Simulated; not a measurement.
**H₂BrO (doublet): correlated methods under varied settings at distance Br1–H2 along a hydrogen transfer = 1.578 Å**

Aim: run H₂BrO (doublet) at one geometry under a spread of methods and options, and see what each costs and gives.

The runs use an electronic-structure code, Gaussian basis; the settings change from run to run.

9 further runs of the same task are left out: 2 for a mislabelled method, 2 for a known fault of the program, 3 that didn't finish, 2 set aside as unsound or not needed.

### 1 The system

The geometry derives from fragments relaxed apart (PBE0/def2-TZVP) and kept rigid, so it is no stationary point. A hydrogen atom is moved between rigid fragments. No spin-orbit coupling is included. The filled d shell of Br may be among the frozen orbitals whatever the setting's name suggests; the logs give the count.

4 atoms, charge 0, spin multiplicity 2.

Atoms are counted from 1 here; the program's logs count them from 0.

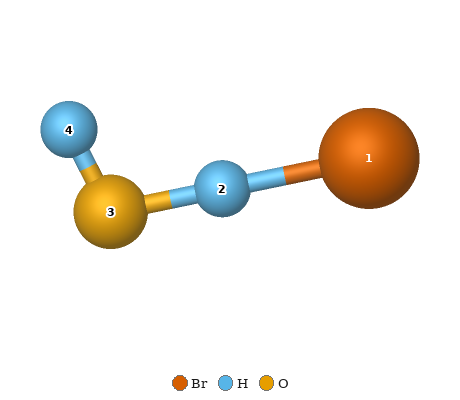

The structure; bromine orange, hydrogen blue, oxygen amber; atoms are numbered from 1 in the order of the file.

### 2 CISD/STO-3G

The input, in.yaml:

```yaml
crystal:
  periodic: [false, false, false]
  atoms:
    - {symbol: Br, position_ang: [-1.846965, 0.234988, 0.000000]}
    - {symbol: H, position_ang: [-0.268965, 0.234988, 0.000000]}
    - {symbol: O, position_ang: [0.932035, 0.234988, 0.000000]}
    - {symbol: H, position_ang: [1.183894, -0.704963, 0.000000]}
basis:
  gaussian: {orbitals: STO-3G}
magnetization: {spin_polarized: false, initial_magnetization: 1}
correlation: {active_space: {ras: {orbitals: [7, 1, 2], electrons: 15, max_holes: 2, max_particles: 2}, fixed_orbitals: true}}
```

Started as:

```
dft run in.yaml --threads 1 --pin off --events-out ev --progress --plain --max-ram 2393MiB
```

Output:

```text
Functional definition: HF
  name "HF"
  cite "Fock, Z. Phys. 61, 126 (1930) doi:10.1007/BF01340294"
  parent pbe
  exchange = exact_x
  correlation = 0
270 factors; integrals over basis functions are off by at most 3.6e-5 eV
mean field evaluation 1: about -71280.9199 eV, gradient 1.4e1 eV
mean field evaluation 2: about -71280.9562 eV, gradient 1.4e1 eV
mean field evaluation 4: about -71281.8274 eV, gradient 1.5e0 eV
mean field evaluation 8: about -71281.8829 eV, gradient 1.7e-1 eV
mean field evaluation 16: about -71280.4055 eV, gradient 2.7e0 eV
mean field evaluation 32: about -71280.4480 eV, gradient 3.5e-1 eV
mean field evaluation 64: about -71275.5509 eV, gradient 3.3e1 eV
mean field evaluation 96: about -71281.8670 eV, gradient 2.5e0 eV
mean field evaluation 128: about -71281.8428 eV, gradient 7.5e-1 eV
mean field -71281.97075437 eV, -2619.5641085681 hartree, gradient 7.3e-7 eV, S^2 0.750000; 11 other end points of the search recorded, 0 dependent functions left out
reference -71281.97075437 eV, -2619.5641085681 hartree; 23, 22 occupied and 2, 3 virtual orbitals, 270 factors
state -71283.24336009 eV, -2619.6108759657 hartree
Total energy: -71283.24336009 eV, -2619.6108759657 hartree
```

Wall time 1 s (1 thread of AMD EPYC 7R43, shared host).

From the report: 354 determinants.

### 3 HF/STO-3G

The input, in.yaml:

```yaml
crystal:
  periodic: [false, false, false]
  atoms:
    - {symbol: Br, position_ang: [-1.846965, 0.234988, 0.000000]}
    - {symbol: H, position_ang: [-0.268965, 0.234988, 0.000000]}
    - {symbol: O, position_ang: [0.932035, 0.234988, 0.000000]}
    - {symbol: H, position_ang: [1.183894, -0.704963, 0.000000]}
basis:
  gaussian: {orbitals: STO-3G}
magnetization: {spin_polarized: true, initial_magnetization: 1}
hamiltonian: {xc: hf}
scf: {lower_state_search: light}
output: {forces: true, orbitals: {seedname: orbitals}}
```

Launched as before.

Output, cut to the lines that bear on the results:

```text
Functional definition: HF
  name "HF"
  cite "Fock, Z. Phys. 61, 126 (1930) doi:10.1007/BF01340294"
  parent pbe
[...]
270 factors; integrals over basis functions are off by at most 3.6e-5 eV
[...]
mean field -71282.19520733 eV, -2619.5723570622 hartree, gradient 3.9e-6 eV, S^2 0.796918; 3 other end points of the search recorded, 0 dependent functions left out
[...]
reference -71282.19520733 eV, -2619.5723570622 hartree; 23, 22 occupied and 2, 3 virtual orbitals, 270 factors
Total energy: -71282.19520733 eV, -2619.5723570622 hartree
Atom 0 at    -1.846965     0.234988     0.000000 Å, force    -0.011245    -0.124042    -0.000000 eV/Å
Atom 1 at    -0.268965     0.234988     0.000000 Å, force    -0.568804     0.091191     0.000000 eV/Å
Atom 2 at     0.932035     0.234988     0.000000 Å, force     0.304611     1.994631    -0.000000 eV/Å
Atom 3 at     1.183894    -0.704963     0.000000 Å, force     0.275437    -1.961780     0.000000 eV/Å
Dipole moment:     0.393702    -0.291672    -0.000000 e Å
```

Run time: 0.57 s. Hardware: 1 thread of AMD EPYC 7R43, shared host.

From the report: ⟨S²⟩ of the determinant 0.797 (pure doublet: 0.75).

### 4 MP2 on UHF/cc-pVDZ

in.yaml, as its differences from that of step 3:

```diff
@@ -8,6 +8,4 @@
 basis:
-  gaussian: {orbitals: STO-3G}
+  gaussian: {orbitals: cc-pVDZ}
 magnetization: {spin_polarized: true, initial_magnetization: 1}
-hamiltonian: {xc: hf}
-scf: {lower_state_search: light}
-output: {forces: true, orbitals: {seedname: orbitals}}
+correlation: {method: mp2, electrons: valence}
```

Same command.

Output, cut to the lines that bear on the results:

```text
Functional definition: HF
  name "HF"
  cite "Fock, Z. Phys. 61, 126 (1930) doi:10.1007/BF01340294"
  parent pbe
[...]
533 factors; integrals over basis functions are off by at most 1.4e-3 eV
[...]
mean field -72064.93207830 eV, -2648.3374065122 hartree, gradient 1.1e-6 eV, S^2 0.806634; 11 other end points of the search recorded, 0 dependent functions left out
10 core orbitals not correlated: weight in the atoms' cores, before any rotation towards them, 1.000 or more for the frozen orbitals, at most 0.000 for the correlated occupied ones
reference -72064.93207830 eV, -2648.3374065122 hartree; 13, 12 occupied and 28, 29 virtual orbitals, 533 factors
second order -8.54815767 eV of doubles, -0.00000000 eV of singles
Total energy: -72073.48023597 eV, -2648.6515455125 hartree
```

It took 4.9 s on 1 thread of AMD EPYC 7R43, shared host.

From the report: ⟨S²⟩ of the determinant 0.807 (pure doublet: 0.75).

### 5 CISD/def2-SVP

in.yaml, as its differences from that of step 4:

```diff
@@ -8,4 +8,4 @@
 basis:
-  gaussian: {orbitals: cc-pVDZ}
-magnetization: {spin_polarized: true, initial_magnetization: 1}
-correlation: {method: mp2, electrons: valence}
+  gaussian: {orbitals: def2-SVP}
+magnetization: {spin_polarized: false, initial_magnetization: 1}
+correlation: {active_space: {ras: {orbitals: [7, 1, 33], electrons: 15, max_holes: 2, max_particles: 2}, fixed_orbitals: true}}
```

Launched as before.

Output, cut to the lines that bear on the results:

```text
Functional definition: HF
  name "HF"
  cite "Fock, Z. Phys. 61, 126 (1930) doi:10.1007/BF01340294"
  parent pbe
[...]
541 factors; integrals over basis functions are off by at most 1.4e-3 eV
[...]
mean field -72054.97882821 eV, -2647.9716313178 hartree, gradient 1.1e-6 eV, S^2 0.750000; 12 other end points of the search recorded, 0 dependent functions left out
reference -72054.97882821 eV, -2647.9716313178 hartree; 23, 22 occupied and 33, 34 virtual orbitals, 541 factors
state -72063.03185969 eV, -2648.2675747664 hartree
Total energy: -72063.03185969 eV, -2648.2675747664 hartree
```

It took 11 s on 1 thread of AMD EPYC 7R43, shared host.

From the report: 72,931 determinants.

### 6 BCCD on UHF/cc-pVDZ

The input, in.yaml:

```yaml
crystal:
  periodic: [false, false, false]
  atoms:
    - {symbol: Br, position_ang: [-1.846965, 0.234988, 0.000000]}
    - {symbol: H, position_ang: [-0.268965, 0.234988, 0.000000]}
    - {symbol: O, position_ang: [0.932035, 0.234988, 0.000000]}
    - {symbol: H, position_ang: [1.183894, -0.704963, 0.000000]}
basis:
  gaussian: {orbitals: cc-pVDZ, point_charges: [{charge: -0.50, position_ang: [6.082, -0.770, -0.529]}]}
magnetization: {spin_polarized: true, initial_magnetization: 1}
correlation: {method: bccd, electrons: outside_noble_gas}
output: {forces: true}
```

Launched as before.

Output, cut to the lines that bear on the results:

```text
Functional definition: HF
  name "HF"
  cite "Fock, Z. Phys. 61, 126 (1930) doi:10.1007/BF01340294"
  parent pbe
[...]
533 factors; integrals over basis functions are off by at most 1.4e-3 eV
[...]
mean field -72065.01651716 eV, -2648.3405095828 hartree, gradient 2.3e-6 eV, S^2 0.804066; 10 other end points of the search recorded, 0 dependent functions left out
determinant -72065.01651716 eV, -2648.3405095828 hartree, with singles and doubles -72073.95513358 eV, -2648.6689976775 hartree
determinant -72064.99134249 eV, -2648.3395844308 hartree, with singles and doubles -72073.47592696 eV, -2648.6513871593 hartree
determinant -72063.85377685 eV, -2648.2977796648 hartree, with singles and doubles -72072.99881389 eV, -2648.6338535772 hartree
determinant -72063.80676888 eV, -2648.2960521536 hartree, with singles and doubles -72072.87917038 eV, -2648.6294567594 hartree
[...]
15 core orbitals not correlated: weight in the atoms' cores, before any rotation towards them, 1.000 or more for the frozen orbitals, at most 0.000 for the correlated occupied ones
reference -72065.01651716 eV, -2648.3405095828 hartree; 8, 7 occupied and 28, 29 virtual orbitals, 533 factors
second order -8.14680995 eV of doubles, -0.00000000 eV of singles
cycle   1  -8.92450559 eV  change    1.7e-2 eV  update   1.2e-2
[...]
cycle  22  -8.92776500 eV  change    4.0e-8 eV  update   1.4e-7
[...]
Total energy: -72073.94428216 eV, -2648.6685988952 hartree
Atom 0 at    -1.846965     0.234988     0.000000 Å, force    -0.897792    -0.167942     0.002897 eV/Å
Atom 1 at    -0.268965     0.234988     0.000000 Å, force     1.993713     0.151604    -0.004793 eV/Å
Atom 2 at     0.932035     0.234988     0.000000 Å, force    -0.924128     0.210475     0.010490 eV/Å
Atom 3 at     1.183894    -0.704963     0.000000 Å, force    -0.147856    -0.179295    -0.012090 eV/Å
Dipole moment:     0.230177    -0.326577    -0.001605 e Å
```

Wall time 18 s (1 thread of AMD EPYC 7R43, shared host).

From the report: ⟨S²⟩ of the determinant 0.804 (pure doublet: 0.75); correlation -8.9278 eV; largest double amplitude 0.07.

### 7 CCSD on UHF/cc-pVDZ

The input, in.yaml:

```yaml
crystal:
  periodic: [false, false, false]
  atoms:
    - {symbol: Br, position_ang: [-1.846965, 0.234988, 0.000000]}
    - {symbol: H, position_ang: [-0.268965, 0.234988, 0.000000]}
    - {symbol: O, position_ang: [0.932035, 0.234988, 0.000000]}
    - {symbol: H, position_ang: [1.183894, -0.704963, 0.000000]}
basis:
  gaussian: {orbitals: cc-pVDZ, point_charges: [{charge: -1.00, position_ang: [4.679, -0.147, 0.125]}]}
magnetization: {spin_polarized: true, initial_magnetization: 1}
correlation: {method: ccsd, electrons: outside_noble_gas}
scf: {lower_state_search: light}
```

Same command.

Output, cut to the lines that bear on the results:

```text
Functional definition: HF
  name "HF"
  cite "Fock, Z. Phys. 61, 126 (1930) doi:10.1007/BF01340294"
  parent pbe
[...]
533 factors; integrals over basis functions are off by at most 1.4e-3 eV
[...]
mean field -72065.46258932 eV, -2648.3569024325 hartree, gradient 2.9e-6 eV, S^2 0.756737; 17 other end points of the search recorded, 0 dependent functions left out
determinant -72065.46258932 eV, -2648.3569024325 hartree, with singles and doubles -72073.92483387 eV, -2648.6678841839 hartree
determinant -72065.27223929 eV, -2648.3499071979 hartree, with singles and doubles -72074.12989525 eV, -2648.6754200506 hartree
determinant -72065.25633520 eV, -2648.3493227333 hartree, with singles and doubles -72074.08133241 eV, -2648.6736353992 hartree
determinant -72063.55222278 eV, -2648.2866977572 hartree, with singles and doubles -72072.59094881 eV, -2648.6188648121 hartree
determinant -72063.49731516 eV, -2648.2846799394 hartree, with singles and doubles -72072.59449194 eV, -2648.6189950196 hartree
determinant -72063.43980851 eV, -2648.2825666087 hartree, with singles and doubles -72073.36362544 eV, -2648.6472601543 hartree
determinant -72065.46258932 eV, -2648.3569024325 hartree, with singles and doubles -72073.93319681 eV, -2648.6681915162 hartree
determinant -72065.27223929 eV, -2648.3499071979 hartree, with singles and doubles -72074.13378606 eV, -2648.6755630352 hartree
determinant -72065.25633520 eV, -2648.3493227333 hartree, with singles and doubles -72074.12865237 eV, -2648.6753743754 hartree
15 core orbitals not correlated: weight in the atoms' cores, before any rotation towards them, 1.000 or more for the frozen orbitals, at most 0.000 for the correlated occupied ones
reference -72065.27223929 eV, -2648.3499071979 hartree; 8, 7 occupied and 28, 29 virtual orbitals, 533 factors
second order -8.06293551 eV of doubles, -0.00000000 eV of singles
cycle   1  -8.86154259 eV  change    4.2e-6 eV  update   2.7e-6
Total energy: -72074.13378188 eV, -2648.6755628814 hartree
```

It took 13 s on 1 thread of AMD EPYC 7R43, shared host.

From the report: ⟨S²⟩ of the determinant 0.795 (pure doublet: 0.75); correlation -8.8615 eV; T1 0.024; largest double amplitude 0.06.

### 8 NEVPT2(1,6)/cc-pVDZ

The input, in.yaml:

```yaml
crystal:
  periodic: [false, false, false]
  atoms:
    - {symbol: Br, position_ang: [-1.846965, 0.234988, 0.000000]}
    - {symbol: H, position_ang: [-0.268965, 0.234988, 0.000000]}
    - {symbol: O, position_ang: [0.932035, 0.234988, 0.000000]}
    - {symbol: H, position_ang: [1.183894, -0.704963, 0.000000]}
basis:
  gaussian: {orbitals: cc-pVDZ}
magnetization: {spin_polarized: false, initial_magnetization: 1}
correlation: {method: sc_nevpt2, electrons: outside_noble_gas, active_space: {window: {electrons: 1, orbitals: 6}}}
```

The command is unchanged.

Output, cut to the lines that bear on the results:

```text
Functional definition: HF
  name "HF"
  cite "Fock, Z. Phys. 61, 126 (1930) doi:10.1007/BF01340294"
  parent pbe
[...]
533 factors; integrals over basis functions are off by at most 1.4e-3 eV
[...]
mean field -72064.66791295 eV, -2648.3276986145 hartree, gradient 2.1e-6 eV, S^2 0.750000; 12 other end points of the search recorded, 0 dependent functions left out
reference -72064.66791295 eV, -2648.3276986145 hartree; 23, 22 occupied and 28, 29 virtual orbitals, 533 factors
state -72064.66791295 eV, -2648.3276986145 hartree
state -72064.66791295 eV, -2648.3276986145 hartree; corrected -72072.44971968 eV, -2648.6136747372 hartree
state -72064.53930517 eV, -2648.3229723658 hartree
state -72064.53930517 eV, -2648.3229723658 hartree; corrected -72073.04781126 eV, -2648.6356541973 hartree
state -72064.53930517 eV, -2648.3229723658 hartree; corrected -72073.04781126 eV, -2648.6356541973 hartree
WARN: 5 active orbitals are nearly empty or full. The corrections depend on them more than the energy does, and are more stable in an active space without them
WARN: the results are in doubt because another end's mean lies 0.129 eV lower, and its corrected mean 0.598 eV higher
Total energy: -72073.04781126 eV, -2648.6356541973 hartree
In doubt: another end's mean lies 0.129 eV lower, and its corrected mean 0.598 eV higher
```

It took 16 s on 1 thread of AMD EPYC 7R43, shared host.

From the report: 6 determinants; active occupations 1.00, 0.00, 0.00, 0.00, 0.00, 0.00. The program marks this result as in doubt; its last lines say why.

### 9 All runs side by side

Where basis and cores are those of an earlier UCCSDT(Q)/cc-pVDZ run (-72074.1182 eV), and the state is the same kind, the miss against it is given. † marks a result that the program doubts.

```
                                      level         correlated  functions  energy (eV)  from UCCSDT(Q) (meV)    time
                                CISD/STO-3G  outside noble gas         25  -71283.2434                           1 s
                                  HF/STO-3G                            25  -71282.1952                        0.57 s
                         MP2 on UHF/cc-pVDZ            valence         51  -72073.4802                         4.9 s
                              CISD/def2-SVP  outside noble gas         56  -72063.0319                          11 s
BCCD on UHF/cc-pVDZ (beside a point charge)  outside noble gas         51  -72073.9443                          18 s
CCSD on UHF/cc-pVDZ (beside a point charge)  outside noble gas         51  -72074.1338                          13 s
                      NEVPT2(1,6)/cc-pVDZ †  outside noble gas         51  -72073.0478                1070.4    16 s
```

### 10 Results

| quantity | value |
| --- | --- |
| runs | 7 |
| quickest | HF/STO-3G, 0.57 s |
| slowest | BCCD on UHF/cc-pVDZ (beside a point charge), 18 s |

**Reading.** Total energies in different bases, with other cores or another treatment of relativity can't be set against each other. BCCD on UHF/cc-pVDZ (beside a point charge) took 31 times as long as HF/STO-3G; the jobs differ in more than the method.
